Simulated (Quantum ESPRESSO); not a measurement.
**MnSe: cost and accuracy of the k mesh**

Wanted: the cheapest choice of the k mesh that holds the magnetic results of MnSe.

Main program and level: Quantum ESPRESSO 7.5; PBE; plane waves with GBRV 1.5 PBE potentials, no spin-orbit coupling (settings of the first rung).

The database entry behind the starting cell is an old determination (1938), so it need not match the best structure at ambient conditions.

### Step 1. The starting structure

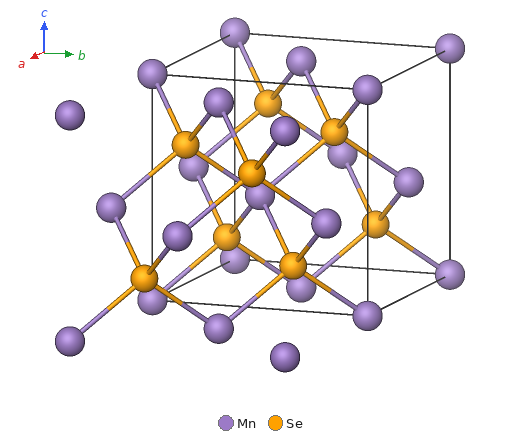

The starting structure, seen slightly off an axis (manganese light purple, selenium orange). 2×1×1 cells are drawn. This picture shows the conventional cell, with its axes. Bonds to atoms that aren't drawn are left out. Some periodic images of atoms are drawn too.

The cell comes from the Crystallography Open Database.

### Step 2. Rung 1, start ferro +

File pw.in:

```
&CONTROL
  calculation = 'scf'
  prefix = 'pwscf'
  outdir = './tmp'
  pseudo_dir = './pseudo'
  disk_io = 'nowf'
  tprnfor = .true.
  tstress = .true.
/
&SYSTEM
  ibrav = 0
  nat = 2
  ntyp = 2
  ecutwfc = 40
  ecutrho = 280
  nbnd = 19
  occupations = 'smearing'
  smearing = 'fd'
  degauss = 0.00734986
  nspin = 2
  starting_magnetization(1) = 0.3
  starting_magnetization(2) = 0
/
&ELECTRONS
  conv_thr = 4d-09
  electron_maxstep = 150
  mixing_beta = 0.3
/
ATOMIC_SPECIES
Mn     54.9380 mn_pbe_v1.5.uspp.F.UPF
Se     78.9710 se_pbe_v1.uspp.F.UPF
CELL_PARAMETERS angstrom
   0.0000000000    2.9100000000    2.9100000000
   2.9100000000    0.0000000000    2.9100000000
   2.9100000000    2.9100000000    0.0000000000
ATOMIC_POSITIONS crystal
Mn      0.0000000000    0.0000000000    0.0000000000
Se      0.2500000000    0.2500000000    0.2500000000
K_POINTS automatic
2 2 2 0 0 0
```

Command:

```bash
$ OMP_NUM_THREADS=1 mpirun -n 2 pw.x -in pw.in > pw.out
```

The log of the run:

```text
Program PWSCF v.7.5 starts

     Message from routine setup:
     using ibrav=0 with symmetry is DISCOURAGED, use correct ibrav instead

     R & G space division:  proc/nbgrp/npool/nimage =       2
     Subspace diagonalization in iterative solution of the eigenvalue problem:

     Parallelization info
     --------------------
     sticks:   dense  smooth     PW     G-vecs:    dense   smooth      PW
     Min         579     336     99                13149     5655     917
     Max         580     337    100                13152     5656     920
     Sum        1159     673    199                26301    11311    1837

     Using Slab Decomposition

     bravais-lattice index     =            0
     lattice parameter (alat)  =       7.7769  a.u.
     unit-cell volume          =     332.5872 (a.u.)^3
     number of atoms/cell      =            2
     number of atomic types    =            2
     number of electrons       =        21.00
     number of Kohn-Sham states=           19
     kinetic-energy cutoff     =      40.0000  Ry
     charge density cutoff     =     280.0000  Ry
     scf convergence threshold =      4.0E-09
     mixing beta               =       0.3000
     number of iterations used =            8  plain     mixing
     Exchange-correlation= SLA  PW   PBE  PBE
                           (   1   4   3   4   0   0   0)

     celldm(1)=   7.776906  celldm(2)=   0.000000  celldm(3)=   0.000000
     celldm(4)=   0.000000  celldm(5)=   0.000000  celldm(6)=   0.000000

     crystal axes: (cart. coord. in units of alat)
               a(1) = (   0.000000   0.707107   0.707107 )
               a(2) = (   0.707107   0.000000   0.707107 )
               a(3) = (   0.707107   0.707107   0.000000 )

     reciprocal axes: (cart. coord. in units 2 pi/alat)
               b(1) = ( -0.707107  0.707107  0.707107 )
               b(2) = (  0.707107 -0.707107  0.707107 )
               b(3) = (  0.707107  0.707107 -0.707107 )

     PseudoPot. # 1 for Mn read from file:
     mn_pbe_v1.5.uspp.F.UPF
     Pseudo is Ultrasoft + core correction, Zval = 15.0

     PseudoPot. # 2 for Se read from file:
     se_pbe_v1.uspp.F.UPF
     Pseudo is Ultrasoft + core correction, Zval =  6.0

     atomic species   valence    mass     pseudopotential
     Mn               15.00    54.93800     Mn( 1.00)
     Se                6.00    78.97100     Se( 1.00)

     Starting magnetic structure
     atomic species   magnetization
     Mn              0.300
     Se              0.000

     24 Sym. Ops. (no inversion) found

   Cartesian axes

     site n.     atom                  positions (alat units)
         1        Mn     tau(   1) = (   0.0000000   0.0000000   0.0000000  )
         2        Se     tau(   2) = (   0.3535534   0.3535534   0.3535534  )

     number of k points=     3  Fermi-Dirac smearing, width (Ry)=  0.0073
                       cart. coord. in units 2pi/alat
        k(    1) = (   0.0000000   0.0000000   0.0000000), wk =   0.1250000
        k(    2) = (  -0.3535534  -0.3535534   0.3535534), wk =   0.5000000
        k(    3) = (  -0.7071068   0.0000000   0.0000000), wk =   0.3750000

     Dense  grid:    26301 G-vectors     FFT dimensions: (  45,  45,  45)

     Smooth grid:    11311 G-vectors     FFT dimensions: (  32,  32,  32)

     Check: negative core charge=   -0.000025
     Generating pointlists ...
     new r_m :   0.2526 (alat units)  1.9645 (a.u.) for type    1
     new r_m :   0.2526 (alat units)  1.9645 (a.u.) for type    2

     Initial potential from superposition of free atoms

     starting charge      20.4998, renormalised to      21.0000
     Starting wfcs are   17 randomized atomic wfcs +    2 random wfcs

     Self-consistent Calculation

     iteration #  1     ecut=    40.00 Ry     beta= 0.30
     Davidson diagonalization with overlap
     ethr =  1.00E-02,  avg # of iterations =  4.7

     total energy              =    -254.55629837 Ry
     estimated scf accuracy    <       0.93565197 Ry

     total magnetization       =     4.27 Bohr mag/cell
     absolute magnetization    =     4.28 Bohr mag/cell

     iteration #  2     ecut=    40.00 Ry     beta= 0.30
     Davidson diagonalization with overlap
     ethr =  4.46E-03,  avg # of iterations =  1.8

     total energy              =    -254.77177466 Ry
     estimated scf accuracy    <       0.27378547 Ry

     total magnetization       =     4.10 Bohr mag/cell
     absolute magnetization    =     4.11 Bohr mag/cell

     [... further iterations left out ...]

     iteration # 10     ecut=    40.00 Ry     beta= 0.30
     Davidson diagonalization with overlap
     ethr =  2.25E-10,  avg # of iterations =  4.2

     negative rho (up, down):  0.000E+00 2.245E-04

     total energy              =    -254.82275270 Ry
     estimated scf accuracy    <       0.00000002 Ry

     total magnetization       =     4.27 Bohr mag/cell
     absolute magnetization    =     4.30 Bohr mag/cell

     iteration # 11     ecut=    40.00 Ry     beta= 0.30
     Davidson diagonalization with overlap
     ethr =  7.21E-11,  avg # of iterations =  2.0

     negative rho (up, down):  0.000E+00 2.243E-04

     Magnetic moment per site  (integrated on atomic sphere of radius R)
     atom   1 (R=0.253)  charge= 13.1234  magn=  3.8358
     atom   2 (R=0.253)  charge=  3.8556  magn=  0.0430

     End of self-consistent calculation

     [... lines left out ...]
     the Fermi energy is     7.1822 ev

!    total energy              =    -254.82275281 Ry
     estimated scf accuracy    <          9.6E-10 Ry
     smearing contrib. (-TS)   =      -0.00111768 Ry
     internal energy E=F+TS    =    -254.82163513 Ry

     The total energy is F=E-TS. E is the sum of the following terms:
     one-electron contribution =    -163.64508436 Ry
     hartree contribution      =      87.14056576 Ry
     xc contribution           =     -56.38837011 Ry
     ewald contribution        =    -121.92874642 Ry

     total magnetization       =     4.27 Bohr mag/cell
     absolute magnetization    =     4.30 Bohr mag/cell

     convergence has been achieved in  11 iterations

     negative rho (up, down):  0.000E+00 2.243E-04

     Forces acting on atoms (cartesian axes, Ry/au):

     atom    1 type  1   force =    -0.00000000    0.00000000   -0.00000000
     atom    2 type  2   force =     0.00000000   -0.00000000    0.00000000

     Total force =     0.000000     Total SCF correction =     0.000000

     Computing stress (Cartesian axis) and pressure

     negative rho (up, down):  0.000E+00 2.243E-04
          total   stress  (Ry/bohr**3)                   (kbar)     P=      -12.71
  -0.00008638  -0.00000000   0.00000000          -12.71       -0.00        0.00
   0.00000000  -0.00008638   0.00000000            0.00      -12.71        0.00
   0.00000000   0.00000000  -0.00008638            0.00        0.00      -12.71

=------------------------------------------------------------------------------=
   JOB DONE.
=------------------------------------------------------------------------------=
```

Elapsed: 4 s, on 2 MPI ranks of AMD EPYC 9B45 (Zen 5), shared host; peak memory 0.13 GiB; 7.5 s of CPU time.

Spin moment in the atom's sphere by atom:

| atom | spin moment in the atom's sphere (μB) |
| --- | --- |
| Mn1 | 3.84 |
| Se2 | 0.04 |

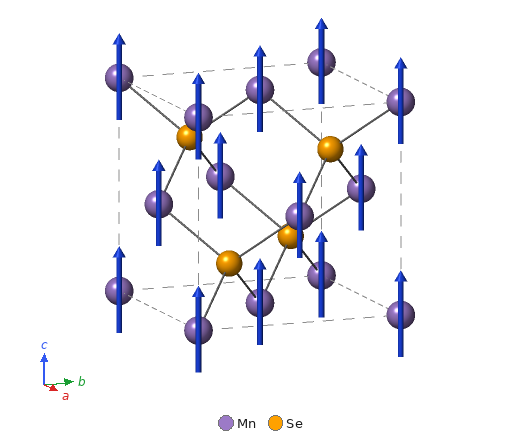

Spin moment in the atom's sphere as arrows, the longest 3.84 μB. Up and down stand for the sign. Arrows give size and sign along the axis of quantisation, drawn up and down the page. Bonds to atoms that aren't drawn are left out. Some periodic images of atoms are drawn too.

Read from the output:

```
magnetization : 4.271 μB
final state   : ferromagnetic
```

### Step 3. Rung 1, start antiferro q=(0,0,1/2) +-

The wavevector q is in fractions of the reciprocal vectors of the crystal's primitive cell, as the cells of these inputs are built from it; moments change sign between cells as cos(2π q·R).

File pw.in:

```
&CONTROL
  calculation = 'scf'
  prefix = 'pwscf'
  outdir = './tmp'
  pseudo_dir = './pseudo'
  disk_io = 'nowf'
  tprnfor = .true.
  tstress = .true.
/
&SYSTEM
  ibrav = 0
  nat = 4
  ntyp = 3
  ecutwfc = 40
  ecutrho = 280
  nbnd = 30
  occupations = 'smearing'
  smearing = 'fd'
  degauss = 0.00734986
  nspin = 2
  starting_magnetization(1) = 0.3
  starting_magnetization(2) = -0.3
  starting_magnetization(3) = 0
/
&ELECTRONS
  conv_thr = 8d-09
  electron_maxstep = 150
  mixing_beta = 0.3
/
ATOMIC_SPECIES
Mn1    54.9380 mn_pbe_v1.5.uspp.F.UPF
Mn2    54.9380 mn_pbe_v1.5.uspp.F.UPF
Se     78.9710 se_pbe_v1.uspp.F.UPF
CELL_PARAMETERS angstrom
   0.0000000000    2.9100000000    2.9100000000
   2.9100000000    0.0000000000    2.9100000000
   5.8200000000    5.8200000000    0.0000000000
ATOMIC_POSITIONS crystal
Mn1     0.0000000000    0.0000000000    0.0000000000
Mn2     0.0000000000    0.0000000000    0.5000000000
Se      0.2500000000    0.2500000000    0.1250000000
Se      0.2500000000    0.2500000000    0.6250000000
K_POINTS automatic
2 2 1 0 0 0
```

The log of the run:

```text
     [... lines left out ...]
Program PWSCF v.7.5 starts
     [... lines left out ...]
     number of atoms/cell      =            4
     [... lines left out ...]
     number of electrons       =        42.00
     number of Kohn-Sham states=           30
     kinetic-energy cutoff     =      40.0000  Ry
     charge density cutoff     =     280.0000  Ry
     scf convergence threshold =      8.0E-09
     [... lines left out ...]
      6 Sym. Ops. (no inversion) found
     [... lines left out ...]
     number of k points=     2  Fermi-Dirac smearing, width (Ry)=  0.0073
     [... lines left out ...]
     iteration # 12     ecut=    40.00 Ry     beta= 0.30
     [... lines left out ...]
     Magnetic moment per site  (integrated on atomic sphere of radius R)
     atom   1 (R=0.253)  charge= 13.1439  magn=  3.9272
     atom   2 (R=0.253)  charge= 13.1439  magn= -3.9271
     atom   3 (R=0.253)  charge=  3.8788  magn=  0.0579
     atom   4 (R=0.253)  charge=  3.8788  magn= -0.0579
     [... lines left out ...]
     the Fermi energy is     7.2810 ev
!    total energy              =    -509.66978585 Ry
     estimated scf accuracy    <          7.4E-09 Ry
     smearing contrib. (-TS)   =      -0.00136568 Ry
     [... lines left out ...]
     total magnetization       =     0.00 Bohr mag/cell
     absolute magnetization    =     8.97 Bohr mag/cell
     convergence has been achieved in  12 iterations
     [... lines left out ...]
     Total force =     0.059828     Total SCF correction =     0.000124
     [... lines left out ...]
          total   stress  (Ry/bohr**3)                   (kbar)     P=        8.98
     [... lines left out ...]
```

The job ended after 9.8 s (2 MPI ranks; peak memory 0.32 GiB; 19 s of CPU time).

Spin moment in the atom's sphere by atom:

| atom | spin moment in the atom's sphere (μB) |
| --- | --- |
| Mn1 | 3.93 |
| Mn2 | -3.93 |
| Se3 | 0.06 |
| Se4 | -0.06 |

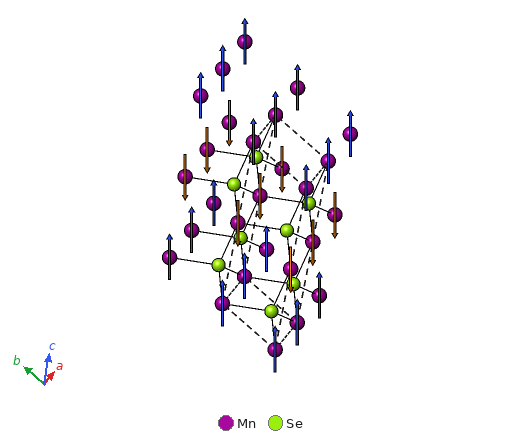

Spin moment in the atom's sphere as arrows, the longest 3.93 μB. Up and down stand for the sign. Arrows give size and sign along the axis of quantisation, drawn up and down the page. The two directions have two colours. Bonds to atoms that aren't drawn are left out. 2×2×1 cells are drawn. Some periodic images of atoms are drawn too.

Numbers from this step:

| Item | Value |
| --- | --- |
| magnetization | 0 μB |
| final state | antiferromagnetic |

### Step 4. Rung 2, start ferro +

File pw.in:

```
&CONTROL
  calculation = 'scf'
  prefix = 'pwscf'
  outdir = './tmp'
  pseudo_dir = './pseudo'
  disk_io = 'nowf'
  tprnfor = .true.
  tstress = .true.
/
&SYSTEM
  ibrav = 0
  nat = 2
  ntyp = 2
  ecutwfc = 40
  ecutrho = 280
  nbnd = 19
  occupations = 'smearing'
  smearing = 'fd'
  degauss = 0.00734986
  nspin = 2
  starting_magnetization(1) = 0.3
  starting_magnetization(2) = 0
/
&ELECTRONS
  conv_thr = 4d-09
  electron_maxstep = 150
  mixing_beta = 0.3
/
ATOMIC_SPECIES
Mn     54.9380 mn_pbe_v1.5.uspp.F.UPF
Se     78.9710 se_pbe_v1.uspp.F.UPF
CELL_PARAMETERS angstrom
   0.0000000000    2.9100000000    2.9100000000
   2.9100000000    0.0000000000    2.9100000000
   2.9100000000    2.9100000000    0.0000000000
ATOMIC_POSITIONS crystal
Mn      0.0000000000    0.0000000000    0.0000000000
Se      0.2500000000    0.2500000000    0.2500000000
K_POINTS automatic
4 4 4 0 0 0
```

Command:

```bash
$ OMP_NUM_THREADS=1 mpirun -n 2 pw.x -nk 2 -in pw.in > pw.out
```

The log of the run:

```text
     [... lines left out ...]
Program PWSCF v.7.5 starts
     [... lines left out ...]
     number of atoms/cell      =            2
     [... lines left out ...]
     number of electrons       =        21.00
     number of Kohn-Sham states=           19
     kinetic-energy cutoff     =      40.0000  Ry
     charge density cutoff     =     280.0000  Ry
     scf convergence threshold =      4.0E-09
     [... lines left out ...]
     24 Sym. Ops. (no inversion) found
     [... lines left out ...]
     number of k points=     8  Fermi-Dirac smearing, width (Ry)=  0.0073
     [... lines left out ...]
     iteration # 10     ecut=    40.00 Ry     beta= 0.30
     [... lines left out ...]
     Magnetic moment per site  (integrated on atomic sphere of radius R)
     atom   1 (R=0.253)  charge= 13.1110  magn=  4.1800
     atom   2 (R=0.253)  charge=  3.8639  magn=  0.0844
     [... lines left out ...]
     the Fermi energy is     7.0897 ev
!    total energy              =    -254.86123368 Ry
     estimated scf accuracy    <          1.8E-09 Ry
     smearing contrib. (-TS)   =      -0.00208651 Ry
     [... lines left out ...]
     total magnetization       =     4.85 Bohr mag/cell
     absolute magnetization    =     4.85 Bohr mag/cell
     convergence has been achieved in  10 iterations
     [... lines left out ...]
     Total force =     0.000000     Total SCF correction =     0.000000
     [... lines left out ...]
          total   stress  (Ry/bohr**3)                   (kbar)     P=       23.84
     [... lines left out ...]
```

Run time: 5.3 s. Hardware: 2 MPI ranks; peak memory 0.16 GiB.

Numbers from this step:

```
magnetization  : 4.847 μB
final state    : ferromagnetic
largest moment : 4.18 μB
```

### Step 5. Rung 2, start antiferro q=(0,0,1/2) +-

File pw.in:

```
&CONTROL
  calculation = 'scf'
  prefix = 'pwscf'
  outdir = './tmp'
  pseudo_dir = './pseudo'
  disk_io = 'nowf'
  tprnfor = .true.
  tstress = .true.
/
&SYSTEM
  ibrav = 0
  nat = 4
  ntyp = 3
  ecutwfc = 40
  ecutrho = 280
  nbnd = 30
  occupations = 'smearing'
  smearing = 'fd'
  degauss = 0.00734986
  nspin = 2
  starting_magnetization(1) = 0.3
  starting_magnetization(2) = -0.3
  starting_magnetization(3) = 0
/
&ELECTRONS
  conv_thr = 8d-09
  electron_maxstep = 150
  mixing_beta = 0.3
/
ATOMIC_SPECIES
Mn1    54.9380 mn_pbe_v1.5.uspp.F.UPF
Mn2    54.9380 mn_pbe_v1.5.uspp.F.UPF
Se     78.9710 se_pbe_v1.uspp.F.UPF
CELL_PARAMETERS angstrom
   0.0000000000    2.9100000000    2.9100000000
   2.9100000000    0.0000000000    2.9100000000
   5.8200000000    5.8200000000    0.0000000000
ATOMIC_POSITIONS crystal
Mn1     0.0000000000    0.0000000000    0.0000000000
Mn2     0.0000000000    0.0000000000    0.5000000000
Se      0.2500000000    0.2500000000    0.1250000000
Se      0.2500000000    0.2500000000    0.6250000000
K_POINTS automatic
4 4 2 0 0 0
```

The log of the run:

```text
     [... lines left out ...]
Program PWSCF v.7.5 starts
     [... lines left out ...]
     number of atoms/cell      =            4
     [... lines left out ...]
     number of electrons       =        42.00
     number of Kohn-Sham states=           30
     kinetic-energy cutoff     =      40.0000  Ry
     charge density cutoff     =     280.0000  Ry
     scf convergence threshold =      8.0E-09
     [... lines left out ...]
      6 Sym. Ops. (no inversion) found
     [... lines left out ...]
     number of k points=     8  Fermi-Dirac smearing, width (Ry)=  0.0073
     [... lines left out ...]
     iteration # 11     ecut=    40.00 Ry     beta= 0.30
     [... lines left out ...]
     Magnetic moment per site  (integrated on atomic sphere of radius R)
     atom   1 (R=0.253)  charge= 13.1227  magn=  4.0719
     atom   2 (R=0.253)  charge= 13.1227  magn= -4.0719
     atom   3 (R=0.253)  charge=  3.8550  magn=  0.0410
     atom   4 (R=0.253)  charge=  3.8550  magn= -0.0410
     [... lines left out ...]
     the Fermi energy is     7.0909 ev
!    total energy              =    -509.75086468 Ry
     estimated scf accuracy    <          4.7E-09 Ry
     smearing contrib. (-TS)   =      -0.00048280 Ry
     [... lines left out ...]
     total magnetization       =     0.00 Bohr mag/cell
     absolute magnetization    =     9.16 Bohr mag/cell
     convergence has been achieved in  11 iterations
     [... lines left out ...]
     Total force =     0.021475     Total SCF correction =     0.000068
     [... lines left out ...]
          total   stress  (Ry/bohr**3)                   (kbar)     P=        3.53
     [... lines left out ...]
```

It took 15 s on 2 MPI ranks; peak memory 0.31 GiB; 30 s of CPU time.

Numbers from this step:

```yaml
magnetization: 0 μB
final_state: antiferromagnetic
largest_moment: 4.072 μB
```

### Step 6. Rung 4, start ferro +

File pw.in:

```
&CONTROL
  calculation = 'scf'
  prefix = 'pwscf'
  outdir = './tmp'
  pseudo_dir = './pseudo'
  disk_io = 'nowf'
  tprnfor = .true.
  tstress = .true.
/
&SYSTEM
  ibrav = 0
  nat = 2
  ntyp = 2
  ecutwfc = 40
  ecutrho = 280
  nbnd = 19
  occupations = 'smearing'
  smearing = 'fd'
  degauss = 0.00734986
  nspin = 2
  starting_magnetization(1) = 0.3
  starting_magnetization(2) = 0
/
&ELECTRONS
  conv_thr = 4d-09
  electron_maxstep = 150
  mixing_beta = 0.3
/
ATOMIC_SPECIES
Mn     54.9380 mn_pbe_v1.5.uspp.F.UPF
Se     78.9710 se_pbe_v1.uspp.F.UPF
CELL_PARAMETERS angstrom
   0.0000000000    2.9100000000    2.9100000000
   2.9100000000    0.0000000000    2.9100000000
   2.9100000000    2.9100000000    0.0000000000
ATOMIC_POSITIONS crystal
Mn      0.0000000000    0.0000000000    0.0000000000
Se      0.2500000000    0.2500000000    0.2500000000
K_POINTS automatic
6 6 6 0 0 0
```

The log of the run:

```text
     [... lines left out ...]
Program PWSCF v.7.5 starts
     [... lines left out ...]
     number of atoms/cell      =            2
     [... lines left out ...]
     number of electrons       =        21.00
     number of Kohn-Sham states=           19
     kinetic-energy cutoff     =      40.0000  Ry
     charge density cutoff     =     280.0000  Ry
     scf convergence threshold =      4.0E-09
     [... lines left out ...]
     24 Sym. Ops. (no inversion) found
     [... lines left out ...]
     number of k points=    16  Fermi-Dirac smearing, width (Ry)=  0.0073
     [... lines left out ...]
     iteration # 10     ecut=    40.00 Ry     beta= 0.30
     [... lines left out ...]
     Magnetic moment per site  (integrated on atomic sphere of radius R)
     atom   1 (R=0.253)  charge= 13.1107  magn=  4.1801
     atom   2 (R=0.253)  charge=  3.8610  magn=  0.0771
     [... lines left out ...]
     the Fermi energy is     7.0871 ev
!    total energy              =    -254.86269934 Ry
     estimated scf accuracy    <          3.1E-09 Ry
     smearing contrib. (-TS)   =      -0.00213942 Ry
     [... lines left out ...]
     total magnetization       =     4.85 Bohr mag/cell
     absolute magnetization    =     4.85 Bohr mag/cell
     convergence has been achieved in  10 iterations
     [... lines left out ...]
     Total force =     0.000000     Total SCF correction =     0.000000
     [... lines left out ...]
          total   stress  (Ry/bohr**3)                   (kbar)     P=       23.01
     [... lines left out ...]
```

The job ended after 6.6 s (2 MPI ranks; peak memory 0.18 GiB; 13 s of CPU time).

Numbers from this step:

```yaml
magnetization: 4.845 μB
final_state: ferromagnetic
largest_moment: 4.180 μB
```

[end of part 1 of 2]

[Logs and program files are shortened in this print: banners, set-up blocks, solver, clock and traceback lines can be left out without a mark of their own.]

[Logs are printed without paths, hosts, clocks, repeated set-up lines and the standing remarks that a program may print on its own settings, such as how far it seeks lower states.]

[Hosts, paths, dates, database ids (printed as entryN), source tags and the programs' standing remarks are cut or masked in the printed files.]

[Where a cell is said to come from a database of computed structures, the database is the Materials Project.]
